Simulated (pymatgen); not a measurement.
# Which form of PbBrCl?

PbBrCl is shown here in two structures: orthorhombic Pnma with a = 7.831 Å, b = 4.623 Å and c = 9.296 Å, and tetragonal P4/nmm with a = 4.703 Å and c = 7.902 Å; both cells were computed by DFT. Both patterns are computed, not measured: kinematic X-ray intensities for Fe Kα radiation (1.9373 Å) from 10° to 50°, with B factors of 0.8 to 1.5 Å² and neutral spherical atoms. Lines under 1 % of the strongest are left out.

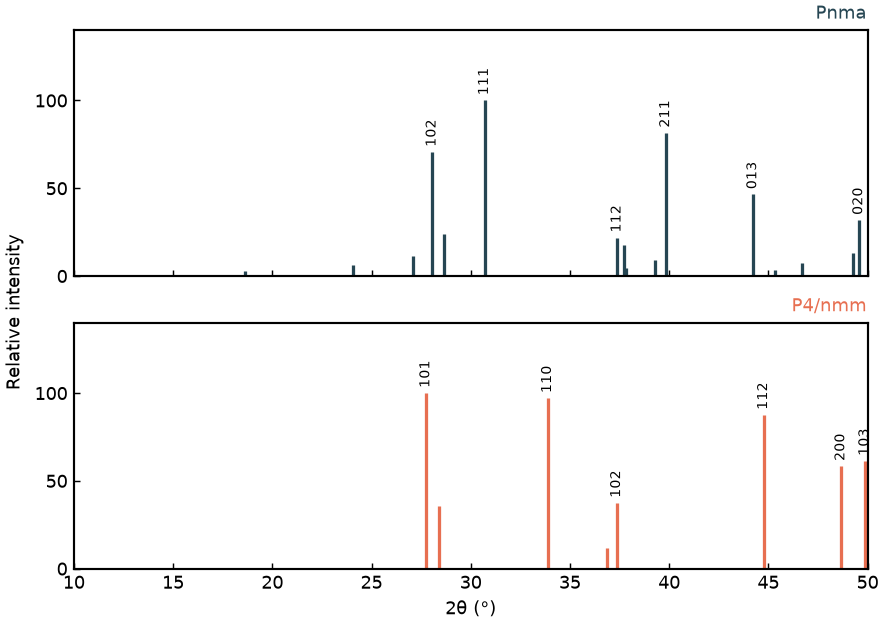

A line at 30.70° (100 %) points to Pnma: P4/nmm has none within 0.6° of it. A line at 33.87° (97 %) points to P4/nmm: Pnma has none within 0.6° of it. The Pnma form takes 28.0 Å³ an atom, the P4/nmm form 29.1 Å³. The simulation doesn't tell which of the two is stable.

Measured cost of the runs behind these results (pymatgen, X-ray powder pattern, PbBrCl): 2 runs, 1 to 1.2 s each, on 1 thread of Intel Xeon 6975P-C (Granite Rapids), shared host.
